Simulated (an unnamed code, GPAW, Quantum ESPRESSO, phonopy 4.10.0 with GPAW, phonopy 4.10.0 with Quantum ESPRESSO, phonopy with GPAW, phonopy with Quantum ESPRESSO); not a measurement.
# PbS (Galena): converging finite-displacement phonons

Wanted: convergence of finite-displacement phonons of PbS (Galena).

Program: Quantum ESPRESSO 7.5. Level of theory: DFT LDA, plane waves, GBRV ultrasoft pseudopotentials (first level). Results are calculated unless marked as measured.

The database entry behind the starting cell differs from later determinations by our own check (about 0.1 % short), so it need not match the best structure at ambient conditions.

## (1) Starting point

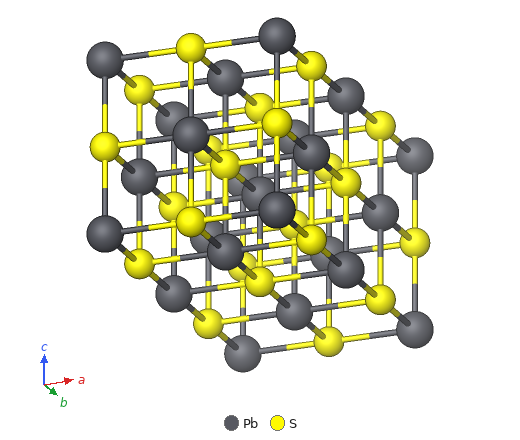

The starting structure, seen from a free direction (lead dark grey, sulfur yellow). 1×2×1 cells are drawn. This picture shows the conventional cell, with its axes. Some periodic images of atoms are drawn too.

As a file:

```cif
data_structure
_symmetry_space_group_name_H-M 'P 1'
_symmetry_Int_Tables_number 1
_cell_length_a 4.1942
_cell_length_b 4.1942
_cell_length_c 4.1942
_cell_angle_alpha 60.000
_cell_angle_beta 60.000
_cell_angle_gamma 60.000
_cell_volume 52.17
loop_
_atom_site_label
_atom_site_type_symbol
_atom_site_fract_x
_atom_site_fract_y
_atom_site_fract_z
_atom_site_occupancy
Pb1 Pb 0.00000 0.00000 0.00000 1
S2 S 0.50000 0.50000 0.50000 1
```

## (2) A first look

A cheap run with smearing and empty bands tells whether the crystal has a gap, which sets the smearing width and the k meshes later on.

This step: DFT LDA, scalar-relativistic, plane waves, PAW; PAW set soft_1 (unnamed code).

input.yaml

```yaml
crystal:
  lattice:
    - [-2.96575, 0.0, 2.96575]
    - [0.0, 2.96575, 2.96575]
    - [-2.96575, 2.96575, 0.0]
  atoms:
    - { symbol: Pb, position: [0.0, 0.0, 0.0] }
    - { symbol: S, position: [0.5, 0.5, 0.5] }
kpoints:
  mp_grid: { grid: [6, 6, 6] }
hamiltonian:
  xc: lda
  pseudopotentials: { kind: paw, paw: { folder: soft_1 }, xc_functional: pbe }
scf:
  occupations: { method: gaussian, width: 0.1 }
output:
  forces: true
  stress: true
  eigenvalues: true
```

On the command line:

```console
$ dft run input.yaml --threads 4 --pin off --max-ram 9216MiB --backend cpu --events-out ev --progress --plain --runs-dir out
```

Numbers of over 12 decimals in the logs are rounded to 6 here.

Log:

```text
Engine: dft, aarch64-unknown-linux-gnu
Pseudopotentials: kind: paw
Pseudopotential: Pb, paw, valence charge 14, recommended cutoff 420 eV (normal), soft_1/Pb.paw
Pseudopotential: S, paw, valence charge 6, recommended cutoff 420 eV (normal), soft_1/S.paw
Functional definition: SPW92
  exchange = slater_x
  correlation = pw_c
Crystal: 2 atoms, lattice volume = 52.172 Å³
Basis set: ecut = 420 eV, 965 PW (Γ)
Bands: 14, of which v1, the nominal top of the filled ones, is band 10 counted from 1 (9 counted from 0)
Symmetry: 48 space group operations
Space group: Fm-3m (ITA 225), of the structure as read, at distance tolerance 3.7e-5 Å
k-points: 16 of 216
Non-local potential: Pb, projectors of the file, l = 0: 2, l = 1: 2, l = 2: 2, l = 3: 1
Non-local potential: S, projectors of the file, l = 0: 2, l = 1: 2, l = 2: 1
PAW form: soft (Blöchl's): semilocal exchange-correlation on the pseudo side does not see the compensation charge
[...]
E_ewald      = -1513.356403
  E_core_change = 0.075574  (= ΣΔE_core)
  E_smearing   = -0.000499  (= −TS)
  E_closure    = -0.000000  (closes the sum)
  Σ components = -12474.726985   (vs F -12474.726985, Δ=0.00e0)
--- Forces (eV/Å), atoms counted from 1 ---
  atom   1  Pb     0.00000000     0.00000000     0.00000000
  atom   2  S     -0.00000000    -0.00000000     0.00000000
  max |Σ_I F_I| component: 2.51e-30 eV/Å
--- Stress (GPa, compression-positive) ---
       -2.633136       0.000000      -0.000000
        0.000000      -2.633136      -0.000000
        0.000000      -0.000000      -2.633136
  P = ⅓ Tr σ = -2.6331 GPa (-26.331 kbar)
--- Band table (eV; the first three rows and the last of 16) ---
  k-point 0: bands = [... 6 lower, 2.1076, 6.0962, 6.0962, 6.0962, 13.3199, 13.3199, 13.3199, 14.8823]
  k-point 1: bands = [... 6 lower, 1.3699, 6.1718, 6.1718, 6.6210, 11.5280, 12.1413, 12.1413, 14.7867]
  k-point 2: bands = [... 6 lower, 0.0212, 6.3688, 6.3688, 7.4733, 9.5959, 10.6841, 10.6841, 15.4653]
  k-point 15: bands = [... 6 lower, 0.3236, 3.3767, 4.2534, 6.4386, 11.2930, 12.3997, 13.2454, 14.9965]
[key lines of the parts left out:]
SCF converged after 6 iterations
Free energy (F): -12474.726985 eV
Fermi energy:    8.342209 eV
```

The job ended after 0.97 s (4 threads of Arm Neoverse V1, shared host; peak memory 0.28 GiB; 1.6 s of CPU time).

Worked out from the results:

| Property | Result |
| --- | --- |
| pressure | -2.633 GPa |
| volume per atom | 26.09 Å³ |
| gap on the k-mesh | 0.2394 eV |

A gap of 0.24 eV on this mesh is too small to trust, so smearing is kept; the start stands at -2.6 GPa.

## (3) Relaxing the cell, Quantum ESPRESSO LDA

A level has its own equilibrium cell, which is sought here; levels that aren't relaxed below take the first one's cell. Plane waves with GBRV ultrasoft potentials: the basis doesn't move with the atoms and converges with the cutoff.

This step: DFT LDA, plane waves, GBRV ultrasoft pseudopotentials (Quantum ESPRESSO 7.5).

relax.py

```python
import os
import numpy as np
from ase.io import read, write
from ase.calculators.espresso import Espresso, EspressoProfile
from ase.constraints import FixSymmetry
from ase.optimize import BFGS
from ase.filters import FrechetCellFilter

def calculator(label):
    return Espresso(profile=EspressoProfile(command='mpirun -n 4 pw.x -nk 4', pseudo_dir=os.path.abspath('pseudo')), directory=label,
                    pseudopotentials={'Pb': 'Pb.upf', 'S': 'S.upf'}, kpts=(10, 10, 10),
                    input_data=dict(ecutwfc=54.0, ecutrho=324.0, occupations='smearing', smearing='fd', degauss=0.00735, conv_thr=1e-10,
                                    mixing_beta=0.7, electron_maxstep=200, tprnfor=True, tstress=True))

atoms = read('POSCAR')
atoms.set_constraint(FixSymmetry(atoms, symprec=1e-3))
atoms.calc = calculator('relax')
opt = BFGS(FrechetCellFilter(atoms), trajectory='relax.traj')
if not opt.run(fmax=0.002, steps=80):
    raise RuntimeError('relaxation not converged')
print('cell', atoms.cell.cellpar().round(4), 'volume per atom', round(atoms.get_volume() / len(atoms), 4))
```

POSCAR

```
Pb S 
 1.0000000000000000
    -2.9657499999999999    0.0000000000000000    2.9657499999999999
     0.0000000000000000    2.9657499999999999    2.9657499999999999
    -2.9657499999999999    2.9657499999999999    0.0000000000000000
 Pb  S  
   1   1
Direct
 -0.0000000000000000  0.0000000000000000 -0.0000000000000000
  0.5000000000000000  0.5000000000000000  0.5000000000000000
```

On the command line:

```console
$ python relax.py
```

Log:

```text
[clock times left out]
Step          Energy          fmax
BFGS:    0    -2560.557995        0.444528
BFGS:    1    -2560.565620        0.357256
BFGS:    2    -2560.578634        0.020717
BFGS:    3    -2560.578735        0.001052
cell [ 4.1299  4.1299  4.1299 60.     60.     60.    ] volume per atom 24.9035
```

Step by step:

| step | energy less that of the first step (eV) | volume (Å³) |
| --- | --- | --- |
| 1 | 0.0000 | 52.17 |
| 2 | -0.0076 | 51.68 |
| 3 | -0.0206 | 49.70 |
| 4 | -0.0207 | 49.81 |

| conventional cell, symmetrised | before | after | change |
| --- | --- | --- | --- |
| a (Å) | 5.931 | 5.840 | -1.5 % |
| b (Å) | 5.931 | 5.840 | -1.5 % |
| c (Å) | 5.931 | 5.840 | -1.5 % |
| volume (Å³/atom) | 26.09 | 24.90 | -4.5 % |

Final coordinates:

```cif
data_structure
_symmetry_space_group_name_H-M 'P 1'
_symmetry_Int_Tables_number 1
_cell_length_a 4.1299
_cell_length_b 4.1299
_cell_length_c 4.1299
_cell_angle_alpha 60.000
_cell_angle_beta 60.000
_cell_angle_gamma 60.000
_cell_volume 49.81
loop_
_atom_site_label
_atom_site_type_symbol
_atom_site_fract_x
_atom_site_fract_y
_atom_site_fract_z
_atom_site_occupancy
Pb1 Pb 0.00000 0.00000 0.00000 1
S2 S 0.50000 0.50000 0.50000 1
```

Worked out from the results:

```
volume per atom : 24.90 Å³
```

The cutoff is raised for this step, since the stress converges more slowly than the forces and a low one would shrink the cell.

## (4) Forces on displaced atoms, Quantum ESPRESSO LDA (own cell)

At the zone centre all cells move alike, so single atoms of the unit cell are moved, by 0.02 Å along the few directions that symmetry leaves unlike. A plane-wave run of another program serves as the yardstick of the series.

forces.py

```python
import os
import numpy as np
from ase.io import read, write
from ase.calculators.espresso import Espresso, EspressoProfile
from glob import glob

def calculator(label):
    return Espresso(profile=EspressoProfile(command='mpirun -n 4 pw.x -nk 4', pseudo_dir=os.path.abspath('pseudo')), directory=label,
                    pseudopotentials={'Pb': 'Pb.upf', 'S': 'S.upf'}, kpts=(10, 10, 10),
                    input_data=dict(ecutwfc=40.0, ecutrho=240.0, occupations='smearing', smearing='fd', degauss=0.00735, conv_thr=1e-10,
                                    mixing_beta=0.7, electron_maxstep=200, tprnfor=True, tstress=False))

forces = []
for name in sorted(glob('POSCAR-*')):
    atoms = read(name, format='vasp')
    atoms.calc = calculator(name.replace('POSCAR', 'disp'))
    forces.append(atoms.get_forces())
    print(name, 'energy', round(atoms.get_potential_energy(), 6), 'eV  largest force', round(float(abs(forces[-1]).max()), 5), 'eV/A', flush=True)
np.save('forces.npy', np.array(forces))
```

POSCAR

```
Pb S 
 1.0000000000000000
    -2.9202496000000013    0.0000000000000000    2.9202496000000013
     0.0000000000000000    2.9202496000000004    2.9202496000000004
    -2.9202496000000013    2.9202496000000009    0.0000000000000000
 Pb  S  
   1   1
Direct
 -0.0000000000000000  0.0000000000000000 -0.0000000000000000
  0.5000000000000000  0.5000000000000001  0.5000000000000000
```

displace.py

```python
import phonopy
from phonopy.interface.calculator import read_crystal_structure, write_supercells_with_displacements

cell, info = read_crystal_structure('POSCAR', interface_mode='vasp')
ph = phonopy.Phonopy(cell, supercell_matrix=[1, 1, 1], primitive_matrix='P')
ph.generate_displacements(distance=0.02)
write_supercells_with_displacements('vasp', ph.supercell, ph.supercells_with_displacements)
ph.save('phonopy_disp.yaml')
print(len(ph.supercells_with_displacements), 'displaced supercells of', len(ph.supercell), 'atoms')
```

On the command line:

```console
$ python displace.py
$ python forces.py
```

Log:

```text
POSCAR-001 energy -2560.572788 eV  largest force 0.00868 eV/A
POSCAR-002 energy -2560.57268 eV  largest force 0.00917 eV/A
```

The largest force components lie between 0.0087 and 0.0092 eV/Å. The forces are taken at 40 Ry, well under the cutoff of the relaxation, so they carry a larger basis error.

## (5) Force constants by phonopy, Quantum ESPRESSO LDA (own cell)

Forces over shifts give the constants, symmetry fills in the rest, and the drift of the forces is removed so that the acoustic modes vanish at Γ.

phonons.py

```python
import numpy as np
import phonopy

ph = phonopy.load('phonopy_disp.yaml', produce_fc=False, is_nac=False)
f = np.load('forces.npy')
ph.forces = f - f.mean(axis=1, keepdims=True)
ph.produce_force_constants()
ph.symmetrize_force_constants()
ph.run_qpoints([[0, 0, 0]])
print('THz', np.round(ph.qpoints.frequencies[0], 3))
ph.set_irreps([0, 0, 0], degeneracy_tolerance=0.05)
ph.show_irreps()
```

On the command line:

```console
$ python phonons.py
```

Log:

```text
THz [-0.     0.     0.     2.357  2.357  2.357]

-------------------------------
  Irreducible representations
-------------------------------
q-point: [0. 0. 0.]
Point group: m-3m
Point group at q-point: m-3m

Original rotation matrices:

     1         2         3         4         5         6
 --------  --------  --------  --------  --------  --------
  1  0  0  -1  0  0   1  1  1  -1 -1 -1   0  1  0   0 -1  0
  0  1  0   0 -1  0   0  0 -1   0  0  1   1  0  0  -1  0  0
  0  0  1   0  0 -1  -1  0  0   1  0  0  -1 -1 -1   1  1  1

     7         8         9        10        11        12
 --------  --------  --------  --------  --------  --------
  0  0 -1   0  0  1   0  0  1   0  0 -1  -1  0  0   1  0  0
  1  1  1  -1 -1 -1  -1 -1 -1   1  1  1   0 -1  0   0  1  0
  0 -1  0   0  1  0   1  0  0  -1  0  0   1  1  1  -1 -1 -1

    13        14        15        16        17        18
 --------  --------  --------  --------  --------  --------
 -1 -1 -1   1  1  1   0 -1  0   0  1  0   0  0  1   0  0 -1
  0  0  1   0  0 -1  -1  0  0   1  0  0   0  1  0   0 -1  0
  0  1  0   0 -1  0   0  0 -1   0  0  1  -1 -1 -1   1  1  1

    19        20        21        22        23        24
 --------  --------  --------  --------  --------  --------
 -1  0  0   1  0  0  -1 -1 -1   1  1  1   0 -1  0   0  1  0
  0  0 -1   0  0  1   1  0  0  -1  0  0   1  1  1  -1 -1 -1
  0 -1  0   0  1  0   0  0  1   0  0 -1  -1  0  0   1  0  0

    25        26        27        28        29        30
 --------  --------  --------  --------  --------  --------
  1  0  0  -1  0  0   1  1  1  -1 -1 -1   0  1  0   0 -1  0
 -1 -1 -1   1  1  1   0 -1  0   0  1  0   0  0  1   0  0 -1
  0  1  0   0 -1  0   0  0 -1   0  0  1   1  0  0  -1  0  0

    31        32        33        34        35        36
 --------  --------  --------  --------  --------  --------
  0  0 -1   0  0  1  -1 -1 -1   1  1  1   0 -1  0   0  1  0
[...]
37        38        39        40        41        42
 --------  --------  --------  --------  --------  --------
[...]
43        44        45        46        47        48
 --------  --------  --------  --------  --------  --------
[...]
Transformation matrix:

-0.500  0.000 -0.500
 0.000  0.500  0.500
 0.500  0.500  0.000

Rotation matrices after transformation matrix:

     E         i        C4        S4       C4^2       sgh
 --------  --------  --------  --------  --------  --------
[...]
C4        S4       C4^2       sgh       C2        sgd
 --------  --------  --------  --------  --------  --------
[...]
C4^2       sgh       C2        sgd       C3        S6
 --------  --------  --------  --------  --------  --------
[...]
C2        sgd       C3        S6        C4        S4
 --------  --------  --------  --------  --------  --------
[...]
C3        S6        C2        sgd       C3        S6
 --------  --------  --------  --------  --------  --------
[...]
C4        S4        C3        S6        C4        S4
 --------  --------  --------  --------  --------  --------
[...]
0  1  0   0 -1  0   0  0  1   0  0 -1   0  0  1   0  0 -1
  1  0  0  -1  0  0   1  0  0  -1  0  0   0 -1  0   0  1  0

    C3        S6        C2        sgd       C3        S6
 --------  --------  --------  --------  --------  --------
  0 -1  0   0  1  0  -1  0  0   1  0  0   0 -1  0   0  1  0
  0  0  1   0  0 -1   0  0  1   0  0 -1   0  0 -1   0  0  1
 -1  0  0   1  0  0   0  1  0   0 -1  0   1  0  0  -1  0  0

    C2        sgd       C3        S6        C4        S4
 --------  --------  --------  --------  --------  --------
 -1  0  0   1  0  0   0  1  0   0 -1  0   1  0  0  -1  0  0
  0  0 -1   0  0  1   0  0 -1   0  0  1   0  0 -1   0  0  1
  0 -1  0   0  1  0  -1  0  0   1  0  0   0  1  0   0 -1  0

Character table:

  1 (  -0.000): T1u
    ( 3,   0.0) ( 3, 180.0) ( 1,   0.0) ( 1, 180.0) ( 1, 180.0) ( 1,   0.0)
    ( 1,   0.0) ( 1, 180.0) ( 1, 180.0) ( 1,   0.0) ( 1, 180.0) ( 1,   0.0)
    ( 1, 180.0) ( 1,   0.0) ( 1, 180.0) ( 1,   0.0) ( 0,   0.0) ( 0,   0.0)
    ( 1, 180.0) ( 1,   0.0) ( 0,   0.0) ( 0,   0.0) ( 1,   0.0) ( 1, 180.0)
    ( 0,   0.0) ( 0,   0.0) ( 1, 180.0) ( 1,   0.0) ( 0,   0.0) ( 0,   0.0)
    ( 1,   0.0) ( 1, 180.0) ( 0,   0.0) ( 0,   0.0) ( 1,   0.0) ( 1, 180.0)
    ( 0,   0.0) ( 0,   0.0) ( 1, 180.0) ( 1,   0.0) ( 0,   0.0) ( 0,   0.0)
    ( 1, 180.0) ( 1,   0.0) ( 0,   0.0) ( 0,   0.0) ( 1,   0.0) ( 1, 180.0)

  4 (   2.357): T1u
    ( 3,   0.0) ( 3, 180.0) ( 1,   0.0) ( 1, 180.0) ( 1, 180.0) ( 1,   0.0)
    ( 1,   0.0) ( 1, 180.0) ( 1, 180.0) ( 1,   0.0) ( 1, 180.0) ( 1,   0.0)
    ( 1, 180.0) ( 1,   0.0) ( 1, 180.0) ( 1,   0.0) ( 0,   0.0) ( 0,   0.0)
    ( 1, 180.0) ( 1,   0.0) ( 0,   0.0) ( 0,   0.0) ( 1,   0.0) ( 1, 180.0)
    ( 0,   0.0) ( 0,   0.0) ( 1, 180.0) ( 1,   0.0) ( 0,   0.0) ( 0,   0.0)
    ( 1,   0.0) ( 1, 180.0) ( 0,   0.0) ( 0,   0.0) ( 1,   0.0) ( 1, 180.0)
    ( 0,   0.0) ( 0,   0.0) ( 1, 180.0) ( 1,   0.0) ( 0,   0.0) ( 0,   0.0)
    ( 1, 180.0) ( 1,   0.0) ( 0,   0.0) ( 0,   0.0) ( 1,   0.0) ( 1, 180.0)
```

Numbers from this step:

```
highest optical zone-centre mode (no LO-TO term) : 78.61 cm⁻¹
lowest optical zone-centre mode                  : 78.61 cm⁻¹
```

No LO-TO term; unit eigenvectors of the mass-weighted matrix. Modes at Γ, with each element's share of the kinetic energy:

| mode | frequency (cm⁻¹) | symmetry | Pb % | S % |
| --- | --- | --- | --- | --- |
| 1 | 0.0 | T1u | 87 | 13 |
| 2 | 0.0 | T1u | 87 | 13 |
| 3 | 0.0 | T1u | 87 | 13 |
| 4 | 78.6 | T1u | 13 | 87 |
| 5 | 78.6 | T1u | 13 | 87 |
| 6 | 78.6 | T1u | 13 | 87 |

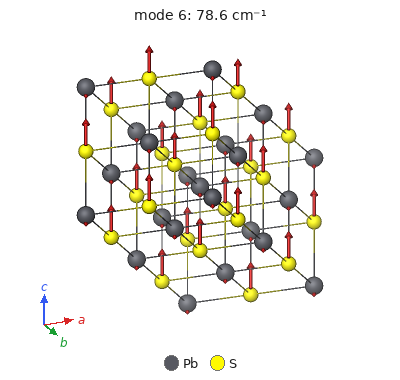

Displacement patterns of mode 6 at Γ; arrows are exaggerated. 1×2×1 conventional cells are drawn. Some periodic images of atoms are drawn too.

The lowest optical mode at Γ lies at 79 cm⁻¹.

## (6) Displaced cells, shift 0.02 Å

A small shift can drown in the noise of the forces and a large one picks up anharmonic terms, so the shift is scanned. Plane waves don't move with the atoms and converge with the cutoff; the PAW setups add fixed atomic parts.

This step: DFT LDA, scalar-relativistic, plane waves, GPAW PAW setups (GPAW 26.7.0).

forces.py

```python
import os
import numpy as np
from ase.io import read, write
from gpaw import GPAW, PW, FermiDirac
from glob import glob
from ase.parallel import parprint, world

def calculator(label):
    return GPAW(mode=PW(500), xc='LDA', kpts={'size': (10, 10, 10), 'gamma': True}, occupations=FermiDirac(0.1),
                convergence={'forces': 1e-4, 'density': 1e-7}, maxiter=200, txt=label + '.txt')

forces = []
for name in sorted(glob('POSCAR-*')):
    atoms = read(name, format='vasp')
    atoms.calc = calculator(name.replace('POSCAR', 'disp'))
    forces.append(atoms.get_forces())
    parprint(name, 'energy', round(atoms.get_potential_energy(), 6), 'eV  largest force', round(float(abs(forces[-1]).max()), 5), 'eV/A', flush=True)
if world.rank == 0:
    np.save('forces.npy', np.array(forces))
```

POSCAR is that of step 4.

displace.py is that of step 4.

On the command line:

```console
$ python displace.py
$ mpirun -n 4 gpaw python forces.py
```

Log:

```text
POSCAR-001 energy -10.248975 eV  largest force 0.00798 eV/A
POSCAR-002 energy -10.248975 eV  largest force 0.00798 eV/A
```

The largest force component is 0.0080 eV/Å.

## (7) From forces to phonons, shift 0.02 Å

phonons.py is that of step 5.

On the command line:

```console
$ python phonons.py
```

Log:

```text
THz [0.    0.    0.    2.228 2.228 2.228]

-------------------------------
  Irreducible representations
-------------------------------
q-point: [0. 0. 0.]
Point group: m-3m
Point group at q-point: m-3m

Original rotation matrices:

     1         2         3         4         5         6
 --------  --------  --------  --------  --------  --------
  1  0  0  -1  0  0   1  1  1  -1 -1 -1   0  1  0   0 -1  0
  0  1  0   0 -1  0   0  0 -1   0  0  1   1  0  0  -1  0  0
  0  0  1   0  0 -1  -1  0  0   1  0  0  -1 -1 -1   1  1  1

     7         8         9        10        11        12
 --------  --------  --------  --------  --------  --------
[...]
13        14        15        16        17        18
 --------  --------  --------  --------  --------  --------
[...]
37        38        39        40        41        42
[...]
43        44        45        46        47        48
[...]
Transformation matrix:

-0.500  0.000 -0.500
 0.000  0.500  0.500
 0.500  0.500  0.000

Rotation matrices after transformation matrix:

[...]
C4        S4       C4^2       sgh       C2        sgd
[...]
C4^2       sgh       C2        sgd       C3        S6
[...]
C2        sgd       C3        S6        C4        S4
[...]
C3        S6        C2        sgd       C3        S6
[...]
C4        S4        C3        S6        C4        S4
[...]
C3        S6        C2        sgd       C3        S6
 --------  --------  --------  --------  --------  --------
[...]
C2        sgd       C3        S6        C4        S4
 --------  --------  --------  --------  --------  --------
[...]
0  0 -1   0  0  1   0  0 -1   0  0  1   0  0 -1   0  0  1
  0 -1  0   0  1  0  -1  0  0   1  0  0   0  1  0   0 -1  0

Character table:

  1 (  -0.000): T1u
    ( 3,   0.0) ( 3, 180.0) ( 1,   0.0) ( 1, 180.0) ( 1, 180.0) ( 1,   0.0)
    ( 1,   0.0) ( 1, 180.0) ( 1, 180.0) ( 1,   0.0) ( 1, 180.0) ( 1,   0.0)
    ( 1, 180.0) ( 1,   0.0) ( 1, 180.0) ( 1,   0.0) ( 0,   0.0) ( 0,   0.0)
[...]
4 (   2.228): T1u
[...]
( 0,   0.0) ( 0,   0.0) ( 1, 180.0) ( 1,   0.0) ( 0,   0.0) ( 0,   0.0)
    ( 1, 180.0) ( 1,   0.0) ( 0,   0.0) ( 0,   0.0) ( 1,   0.0) ( 1, 180.0)
```

The highest optical mode goes from 79 cm⁻¹ in the first run to 74 cm⁻¹ in the same cell.

## (8) Side by side: Quantum ESPRESSO LDA GBRV ultrasoft 40 (own cell) and GPAW LDA 500, shift 0.02 A

Both runs label their modes, so like is set beside like.

Worked out from the results:

```
root-mean-square difference : 4.3 cm⁻¹
largest difference          : 4.3 cm⁻¹
```

Optical modes, paired by symmetry label. Frequencies side by side, by row:

| q (reciprocal lattice) | mode | Quantum ESPRESSO LDA GBRV ultrasoft 40 (own cell) (cm⁻¹) | GPAW LDA 500, shift 0.02 A (cm⁻¹) |
| --- | --- | --- | --- |
| 0 0 0 | 4 | 78.61 | 74.31 |
| 0 0 0 | 5 | 78.61 | 74.31 |
| 0 0 0 | 6 | 78.61 | 74.31 |

The largest difference on the solved modes is 4.3 cm⁻¹, 5.5 % of the first level's highest frequency, on a mode that goes from 79 to 74 cm⁻¹.

[end of part 1 of 3]

[Host names and launcher messages were left out of these logs when they were recorded.]

[Logs are printed without paths, hosts, clocks, repeated set-up lines and the standing remarks that a program may print on its own settings, such as how far it seeks lower states.]

[Hosts, paths, dates, database ids (printed as entryN), source tags and the programs' standing remarks are cut or masked in the printed files.]
